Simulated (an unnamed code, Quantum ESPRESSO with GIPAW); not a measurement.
# NaOH: the ²³Na central transition at 9.4 and 18.8 T

NaOH (space group Cm, No. 8). Shieldings were computed by the GIPAW method with PBEsol in Quantum ESPRESSO, after the atoms had been relaxed in the given cell. The field gradients at the nuclei come from a PBEsol calculation by the unnamed code on the same atoms. Shifts (zero: Na⁺ in water) follow from the shieldings by a line fitted to 4 measured values of other solids, which scatter about it by 2.1 ppm. ²³Na has spin 3/2. Drawn is its central transition under fast spinning, to second order in the quadrupolar coupling, with 1.8 ppm of broadening; dotted lines mark the isotropic shifts.

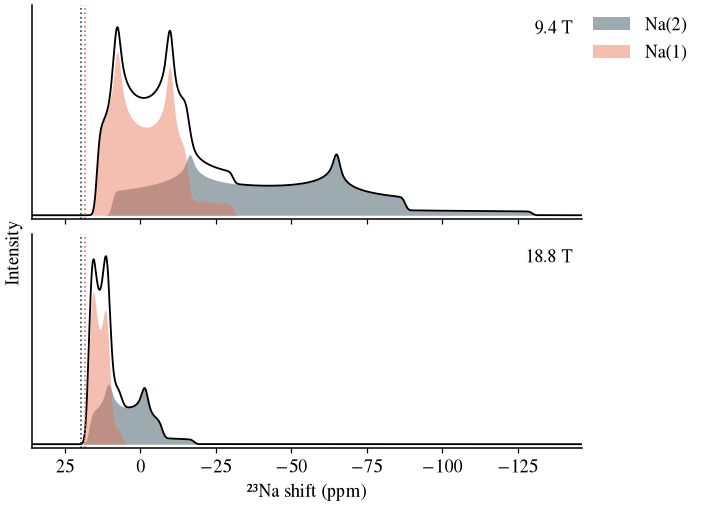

| site | neighbours | atoms in the computed cell | shift (ppm) | C_Q (MHz) | η |
| --- | --- | --- | --- | --- | --- |
| Na(2) | five O at 2.44 to 2.60 Å | 1 | 19.5 | 5.14 | 0.31 |
| Na(1) | five O at 2.29 to 2.66 Å | 1 | 18.4 | 2.95 | 0.24 |

The steps and horns of the line aren't separate sites; they belong to crystallites turned differently against the field. The second-order effect pulls the line to the right of its isotropic position, the centre of gravity of Na(2) by 60.7 ppm at 9.4 T and by 15.2 ppm at 18.8 T. In ppm it falls with the square of the field, so the width shrinks by the same factor, 4.0. Na(2) has the larger coupling and therefore the broader line of the two. NMR of NaOH has been measured on another structure (Cmcm).

Wall times in the study that this comes from, which may hold more runs than are used here (PBEsol, NaHO, 6 atoms, k-mesh 5×5×5), on shared hosts:

| program | run | cutoff | hardware | wall time |
| --- | --- | --- | --- | --- |
| unnamed code | SCF and fields at the nuclei | 420 eV | 4 threads of Arm Neoverse V2 | 1.3 s |

Each time is that of one step. Some steps read the files of earlier runs, which need not all be listed here.

[This study's Quantum ESPRESSO runs used a patched development version (8.0dev).]
